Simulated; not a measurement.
# Relaxation around an Al interstitial in AlAs

An Al interstitial in AlAs, a crystal with space group F4̄3m: neutral, in a supercell of 55 atoms whose total spin moment was set to 1 μB. The atoms were relaxed with PBE.

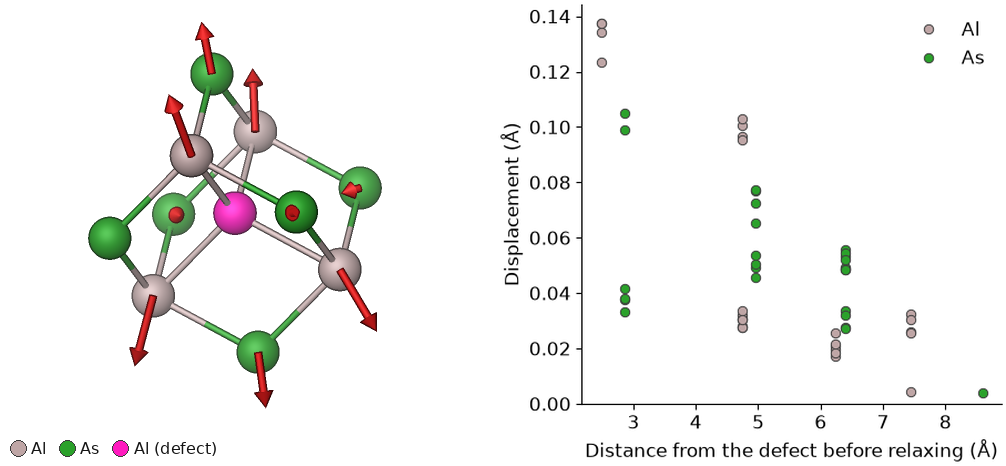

Left: the surroundings of the defect before relaxing, with arrows 11 times as long as the displacements. Right: how far each other atom moves.

The nearest neighbours of the Al atom are four Al. Their distance from it grows from 2.48 to 2.60 Å on average. The largest displacement of another atom is 0.14 Å; beyond 6.1 Å, half the shortest distance between a defect and its periodic image, no atom moves by more than 0.06 Å.

Run time: 4.1 min on 4 threads of Arm Neoverse N1, shared host (relaxation of atoms, PBE, spin-polarised, Al28As27, 55 atoms, k-mesh 1×1×1, cutoff 420 eV).
